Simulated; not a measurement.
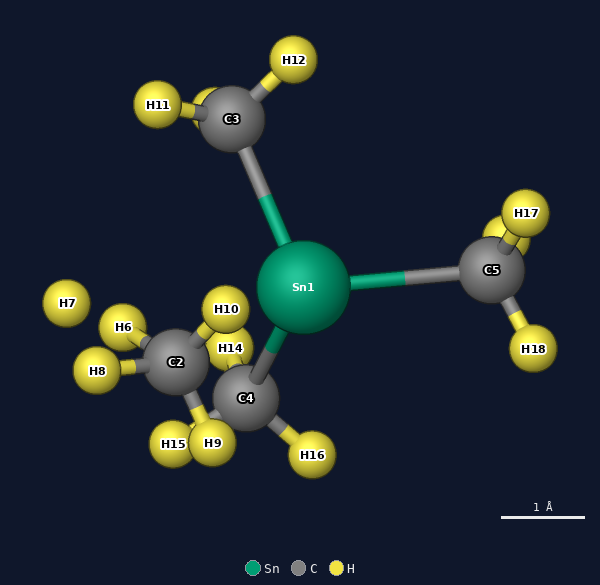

Fig. 1: The structure as given in the input (ball-and-stick view, seen at a tilt; atoms are numbered from 1 in the order of the input). Sticks mark near contacts.

# Geometry relaxation of C$_{4}$H$_{14}$Sn (part 1 of 2)

- system: C$_{4}$H$_{14}$Sn
- method: RKS PBE0-D4/def2-SVP

The input holds or restrains some coordinates. Figures and captions count atoms from 1; the log counts them from 0 in places.

Input file:
```yaml
crystal:
  periodic: [false, false, false]
  atoms:
    - {symbol: Sn, position_ang: [-0.339900, -0.099700, -0.221200]}
    - {symbol: C, position_ang: [-0.137500, 0.731800, 2.435700]}
    - {symbol: C, position_ang: [1.029600, -1.891700, -0.240600]}
    - {symbol: C, position_ang: [0.705800, 1.589700, -1.289700]}
    - {symbol: C, position_ang: [-2.186700, -0.662400, -1.496800]}
    - {symbol: H, position_ang: [1.012400, 0.598400, 1.733200]}
    - {symbol: H, position_ang: [2.049100, 0.559800, 1.282900]}
    - {symbol: H, position_ang: [0.458700, 0.919500, 3.323000]}
    - {symbol: H, position_ang: [-0.707600, 1.622300, 2.215600]}
    - {symbol: H, position_ang: [-0.794300, -0.095000, 2.659000]}
    - {symbol: H, position_ang: [1.609400, -1.995200, 0.665600]}
    - {symbol: H, position_ang: [0.411700, -2.771800, -0.375300]}
    - {symbol: H, position_ang: [1.702200, -1.789700, -1.082900]}
    - {symbol: H, position_ang: [1.401000, 1.154400, -1.996800]}
    - {symbol: H, position_ang: [1.243900, 2.248300, -0.622600]}
    - {symbol: H, position_ang: [-0.048300, 2.155400, -1.824500]}
    - {symbol: H, position_ang: [-2.712100, -1.520700, -1.091200]}
    - {symbol: H, position_ang: [-2.885100, 0.162600, -1.588800]}
    - {symbol: H, position_ang: [-1.812400, -0.916000, -2.484700]}
basis:
  gaussian: {orbitals: def2-SVP}
hamiltonian: {xc: pbe0, dispersion: d4}
relax: {f_tol: 0.04, max_steps: 150, escape_saddle: false, constraints: [{distance: [0, 6]}, {distance: [1, 5]}, {distance: [0, 1]}, {distance: [5, 6]}]}
```

Hardware: 4 CPU threads, shared host.

Launched with:
```bash
dft run in.yaml --threads 4 --pin off --events-out ev --progress --plain --max-ram 41984MiB --backend cuda --devices 0, --max-vram 37GiB
```

Log:
```
Functional definition: PBE0
  name "PBE0"
  cite "Adamo & Barone, J. Chem. Phys. 110, 6158 (1999) doi:10.1063/1.478522"
  cite "Perdew, Burke & Ernzerhof, Phys. Rev. Lett. 77, 3865 (1996) doi:10.1103/PhysRevLett.77.3865"
  parent pbe
  parameter a = 0.25
  parameter kappa = 0.804
  parameter beta = 0.06672455060314922
  exchange = (1 - a)*pbe_x(kappa = kappa, mu = beta*pi^2/3) + a*exact_x
  correlation = pbe_c(beta = beta)
1798 factors; integrals over basis functions are off by at most 3.3e-4 eV
mean field evaluation 1: about -10178.1588 eV, gradient 7.8e1 eV
mean field evaluation 2: about -10163.2095 eV, gradient 9.9e1 eV
mean field evaluation 4: about -10194.1184 eV, gradient 1.2e1 eV
mean field evaluation 8: about -10194.6795 eV, gradient 7.3e-1 eV
mean field evaluation 16: about -10194.6810 eV, gradient 6.0e-5 eV
mean field -10194.68100165 eV, -374.6476166078 hartree, gradient 6.0e-5 eV, S^2 0.000000; 0 other end points of the search recorded, 0 dependent functions left out
the calculation of the forces begins
reference -10194.68103868 eV, -374.6476179684 hartree; 30, 30 occupied and 122, 122 virtual orbitals, 1798 factors
relax step   1: F+E_penalty+E_count = -10195.02751413 eV  Δ(F+E_penalty+E_count) = +0.000e0 eV  max|allowed force component| = 1.025e0 eV/Å  Δτ_max = 0.0000 Å  (28 SCF iters, accepted)
  distance Sn 0 - H 6 held at 2.899065 Å   reaction = -6.7310e-2 eV/Å
  distance C 1 - H 5 held at 1.354094 Å   reaction = -6.6842e-1 eV/Å
  distance Sn 0 - C 1 held at 2.791321 Å   reaction = +5.2247e-1 eV/Å
  distance H 5 - H 6 held at 1.130932 Å   reaction = +1.2823e0 eV/Å
these checks for a lower state are left out or cut short: starts, cluster_reference, orbital_swaps, neighbouring_geometries, increment
1798 factors; integrals over basis functions are off by at most 6.3e-4 eV
mean field -10195.10221289 eV, -374.6630958351 hartree, gradient 4.0e-5 eV, S^2 0.000000; 0 other end points of the search recorded, 0 dependent functions left out
[... from here on the field's lines of each further geometry are left out, up to the last ...]
relax step   2: F+E_penalty+E_count = -10195.45634628 eV  Δ(F+E_penalty+E_count) = -4.288e-1 eV  max|allowed force component| = 4.046e-1 eV/Å  Δτ_max = 0.1948 Å  (32 SCF iters, accepted)
relax step   3: F+E_penalty+E_count = -10195.54563339 eV  Δ(F+E_penalty+E_count) = -8.929e-2 eV  max|allowed force component| = 4.972e-1 eV/Å  Δτ_max = 0.1956 Å  (30 SCF iters, accepted)
relax step   4: F+E_penalty+E_count = -10195.61372612 eV  Δ(F+E_penalty+E_count) = -6.809e-2 eV  max|allowed force component| = 3.616e-1 eV/Å  Δτ_max = 0.1949 Å  (30 SCF iters, accepted)
relax step   5: F+E_penalty+E_count = -10195.66252087 eV  Δ(F+E_penalty+E_count) = -4.879e-2 eV  max|allowed force component| = 2.243e-1 eV/Å  Δτ_max = 0.2008 Å  (28 SCF iters, accepted)
relax step   6: F+E_penalty+E_count = -10195.68253659 eV  Δ(F+E_penalty+E_count) = -2.002e-2 eV  max|allowed force component| = 3.927e-1 eV/Å  Δτ_max = 0.1933 Å  (28 SCF iters, accepted)
relax step   7: F+E_penalty+E_count = -10195.73505962 eV  Δ(F+E_penalty+E_count) = -5.252e-2 eV  max|allowed force component| = 1.320e-1 eV/Å  Δτ_max = 0.2000 Å  (29 SCF iters, accepted)
relax step   8: F+E_penalty+E_count = -10195.76204212 eV  Δ(F+E_penalty+E_count) = -2.698e-2 eV  max|allowed force component| = 9.327e-2 eV/Å  Δτ_max = 0.2000 Å  (27 SCF iters, accepted)
relax step   9: F+E_penalty+E_count = -10195.76847007 eV  Δ(F+E_penalty+E_count) = -6.428e-3 eV  max|allowed force component| = 5.993e-2 eV/Å  Δτ_max = 0.1999 Å  (27 SCF iters, accepted)
relax step  10: F+E_penalty+E_count = -10195.76279272 eV  Δ(F+E_penalty+E_count) = +5.677e-3 eV  max|allowed force component| = 1.269e-1 eV/Å  Δτ_max = 0.1115 Å  (29 SCF iters, rejected (line search))
the calculation of the forces begins
reference -10195.41344148 eV, -374.6745332750 hartree; 30, 30 occupied and 122, 122 virtual orbitals, 1798 factors
relax step  11: F+E_penalty+E_count = -10195.77140545 eV  Δ(F+E_penalty+E_count) = -2.935e-3 eV  max|allowed force component| = 9.401e-3 eV/Å  Δτ_max = 0.0458 Å  (30 SCF iters, accepted)
  distance Sn 0 - H 6 held at 2.899065 Å   reaction = -6.1975e-2 eV/Å
  distance C 1 - H 5 held at 1.354094 Å   reaction = -1.9271e0 eV/Å
  distance Sn 0 - C 1 held at 2.791321 Å   reaction = +1.8316e0 eV/Å
  distance H 5 - H 6 held at 1.130932 Å   reaction = +1.3579e0 eV/Å
1798 factors; integrals over basis functions are off by at most 3.9e-4 eV
mean field evaluation 96: about -10195.3798 eV, gradient 2.2e-1 eV
```

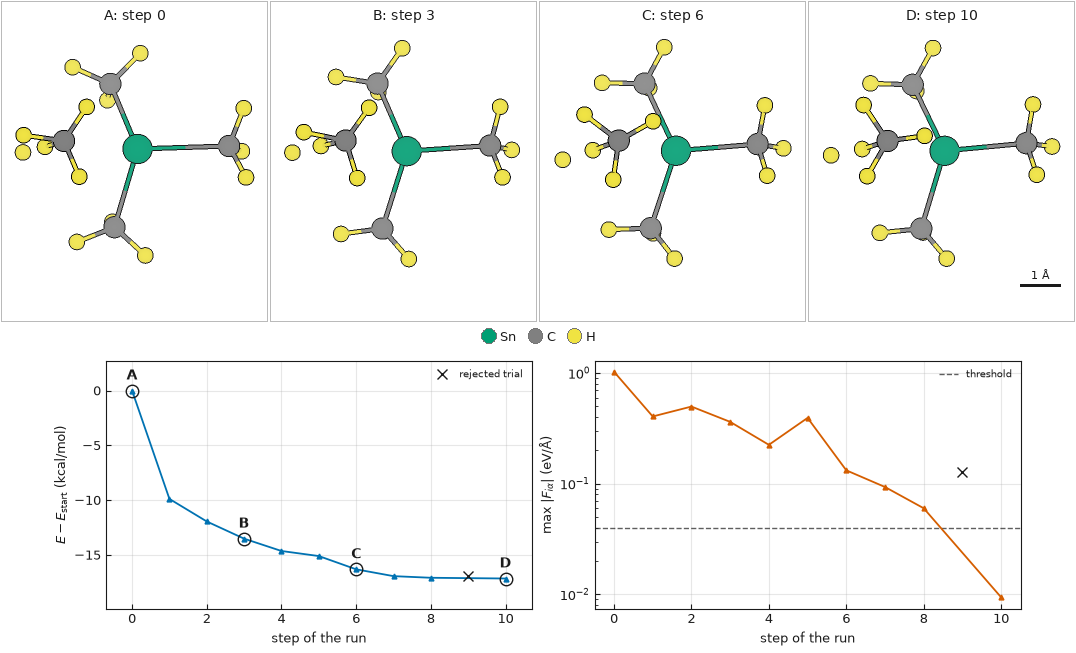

Fig. 2: Frames of the restrained relaxation (ball-and-stick view, seen at a tilt) above the curves, on which the letters mark them (the first geometry is step 0 here and step 1 in the log).

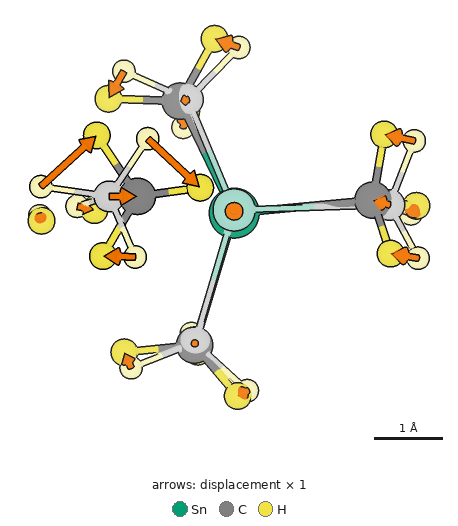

Fig. 3: Start (faint) and end (solid) with the displacements as orange arrows, at true length (ball-and-stick view, seen at a tilt). The two geometries are laid on each other by the best rigid fit. The atom that moves furthest after the best rigid fit is H8 (1.17 Å). By element the largest moves are H 1.17 Å, C 0.43 Å, Sn 0.41 Å. Among the contacts that change: Sn1–C5 2.314 → 2.157 Å, Sn1–C3 2.255 → 2.132 Å, C2–H10 1.079 → 1.107 Å, C2–H9 1.080 → 1.099 Å. Among the angles that change: H6–C2–H10 123.3° → 150.6°, H6–C2–H9 115.1° → 88.0°, C3–Sn1–C4 108.0° → 118.8°. The energy falls by 17.2 kcal/mol in 10 geometry steps. Largest force component: 1 eV/Å at the start, 0.0094 eV/Å at the end. The line search rejected the trial step at point 9 (counted from 0) and went back. (Atoms are counted from 1 in the order of the input.)

```
mean field -10195.41340541 eV, -374.6745319493 hartree, gradient 6.2e-6 eV, S^2 0.000000; 1 other end points of the search recorded, 0 dependent functions left out
the calculation of the forces begins
reference -10195.41344148 eV, -374.6745332750 hartree; 30, 30 occupied and 122, 122 virtual orbitals, 1798 factors
Total energy: -10195.77144152 eV, -374.6876895339 hartree
Atom 0 at    -0.089004    -0.179987    -0.540224 Å, force    -0.248008     0.496866     1.702729 eV/Å
Atom 1 at    -0.409105     0.611562     2.117305 Å, force    -1.535464    -0.486415    -0.936393 eV/Å
Atom 2 at     1.181985    -1.864382    -0.236002 Å, force    -0.000660    -0.003344    -0.002339 eV/Å
Atom 3 at     0.748577     1.602744    -1.357125 Å, force    -0.001998    -0.000598     0.006291 eV/Å
Atom 4 at    -2.084479    -0.641520    -1.216455 Å, force    -0.001116    -0.000105    -0.001066 eV/Å
Atom 5 at     0.818766     0.594440     1.546681 Å, force     3.085500     0.081752    -1.043689 eV/Å
Atom 6 at     1.929977     0.679519     1.354385 Å, force    -1.287002    -0.084381     0.270433 eV/Å
Atom 7 at    -0.021890    -0.056587     2.898897 Å, force     0.002226    -0.002747     0.001591 eV/Å
Atom 8 at    -0.236247     1.667085     2.368264 Å, force    -0.003177     0.007694     0.004250 eV/Å
Atom 9 at    -1.503775     0.457116     2.055555 Å, force    -0.009401    -0.003032     0.002612 eV/Å
Atom 10 at     1.860672    -1.581796     0.582828 Å, force    -0.001227     0.002323     0.000812 eV/Å
Atom 11 at     0.594587    -2.755031     0.023613 Å, force    -0.000199    -0.001194    -0.003930 eV/Å
Atom 12 at     1.775526    -2.060313    -1.140521 Å, force    -0.001377    -0.000513    -0.002372 eV/Å
Atom 13 at     1.382078     1.359362    -2.222161 Å, force    -0.001017    -0.001683    -0.000196 eV/Å
Atom 14 at     1.379684     2.029525    -0.563132 Å, force     0.003405    -0.000918     0.000421 eV/Å
Atom 15 at    -0.040562     2.303722    -1.659857 Å, force    -0.000204    -0.000621     0.003115 eV/Å
Atom 16 at    -2.512872    -1.447084    -0.604265 Å, force     0.000681    -0.000562    -0.000791 eV/Å
Atom 17 at    -2.721098     0.250897    -1.141040 Å, force    -0.000464    -0.001201    -0.000658 eV/Å
Atom 18 at    -2.052920    -0.969272    -2.266846 Å, force    -0.000498    -0.001322    -0.000820 eV/Å
Dipole moment:    -0.513904    -0.264375    -0.630622 e Å
```

Trajectory as extended XYZ (Å, eV, eV/Å), 11 frames, from step=1 to step=11:
```
19
Properties=species:S:1:pos:R:3:forces:R:3 step=1 energy=-10195.02751
Sn   -0.3399   -0.0997   -0.2212    0.8624  -0.1176  -0.5609
C    -0.1375    0.7318    2.4357   -0.9732  -0.3771  -1.0696
C     1.0296   -1.8917   -0.2406   -1.0251   0.8708   0.1686
C     0.7058    1.5897   -1.2897   -0.8719  -0.7784   0.6821
C    -2.1867   -0.6624   -1.4968    0.8221   0.3473   0.8938
H     1.0124    0.5984    1.7332    1.9366  -0.1290  -0.9085
H     2.0491    0.5598    1.2829   -0.9261   0.0750   0.4919
H     0.4587    0.9195    3.3230    0.6803  -0.0161   0.1064
H    -0.7076    1.6223    2.2156   -0.4435   0.5149   0.0107
H    -0.7943   -0.0950    2.6590   -0.5545  -0.3885   0.3216
H     1.6094   -1.9952    0.6656    0.3039   0.1543   0.5602
H     0.4117   -2.7718   -0.3753   -0.3707  -0.4306  -0.0937
H     1.7022   -1.7897   -1.0829    0.3229   0.1929  -0.4660
H     1.4010    1.1544   -1.9968    0.3544  -0.3617  -0.3126
H     1.2439    2.2483   -0.6226    0.3108   0.2136   0.5316
H    -0.0483    2.1554   -1.8245   -0.4292   0.2478  -0.2785
H    -2.7121   -1.5207   -1.0912   -0.1319  -0.4074   0.3054
H    -2.8851    0.1626   -1.5888   -0.2261   0.4788   0.0436
H    -1.8124   -0.9160   -2.4847    0.3588  -0.0890  -0.4262
19
Properties=species:S:1:pos:R:3:forces:R:3 step=2 energy=-10195.45635
Sn   -0.2474   -0.1270   -0.3273   -0.3073   0.3508   1.1024
C    -0.1904    0.7020    2.3374   -1.3004  -0.2662  -0.1902
C     0.9916   -1.8746   -0.2346   -0.1398   0.1049  -0.0268
C     0.6694    1.5707   -1.2703   -0.1257  -0.1533   0.0574
C    -2.1181   -0.6355   -1.4299    0.4046   0.1333   0.3436
H     0.9716    0.5700    1.6548    2.5034  -0.0913  -1.1083
H     2.0463    0.5711    1.3024   -1.0788  -0.0242   0.2284
H     0.5428    0.8658    3.1557   -0.1904  -0.1085  -0.3510
H    -0.7582    1.6338    2.2154   -0.0546   0.0376  -0.0361
H    -0.8625   -0.0980    2.6794   -0.1087   0.0010   0.0148
H     1.5734   -1.9284    0.6915    0.0481   0.1540   0.0794
H     0.3901   -2.7808   -0.3652   -0.0876  -0.0667  -0.0351
H     1.6763   -1.7546   -1.0814    0.1924  -0.1515  -0.0712
H     1.3798    1.1205   -1.9727    0.1660   0.1195  -0.1581
H     1.2173    2.1995   -0.5608    0.0688  -0.0813   0.1514
H    -0.0722    2.1630   -1.8174   -0.1044   0.0111  -0.0537
H    -2.6480   -1.5045   -1.0224    0.0667  -0.0784   0.1283
H    -2.8224    0.1990   -1.5256    0.0504   0.1515   0.0676
H    -1.7394   -0.8919   -2.4291   -0.0026  -0.0423  -0.1428
```

Timing: the PBE0-D4/def2-SVP run behind this (19 atoms in its input) took 31 s of wall time on one NVIDIA H100 GPU, with 4 threads of AMD EPYC 7R13. The machine and GPU were shared with other jobs. The program was a development build.
